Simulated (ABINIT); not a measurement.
# Vibrational modes of Si

Si, hexagonal, space group P6₃/mmc (No. 194), a = 3.797 Å and c = 6.280 Å. Drawn are two of the zone-centre modes. The arrows give direction and relative size of each atom's displacement. Modes computed with LDA in ABINIT, at the computed lattice constants.

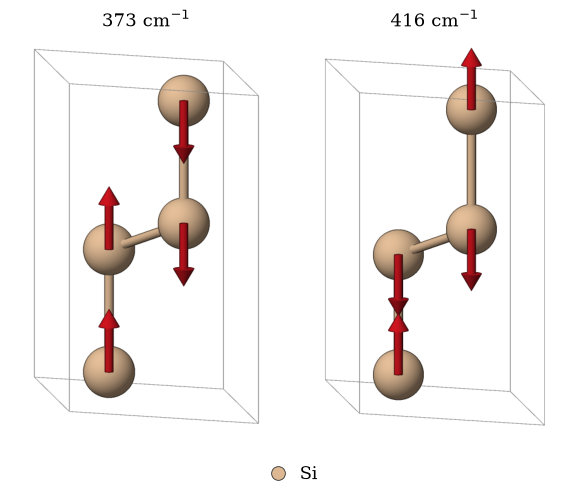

The mode at 373 cm⁻¹. The mode at 416 cm⁻¹.

Si normally takes another structure (Fd3̄m).

The underlying crystal structure is not the ambient form of Si, or its cell was measured under non-ambient conditions.

Measured cost of this study's runs, whether or not they are used above (ABINIT, LDA, Si, 4 atoms, k-mesh 9×9×6, cutoff 12 Ha), on shared hosts:

| run | hardware | wall time |
| --- | --- | --- |
| single point | 4 MPI ranks of Arm Neoverse V1 | 5.4 s |
| zone-centre linear response | 4 MPI ranks of Arm Neoverse V1 | 2 min |
| zone-centre analysis | 1 thread of Arm Neoverse V1 | 0.51 s |

Each time is that of one step. Some steps read the files of earlier runs, which need not all be listed here.
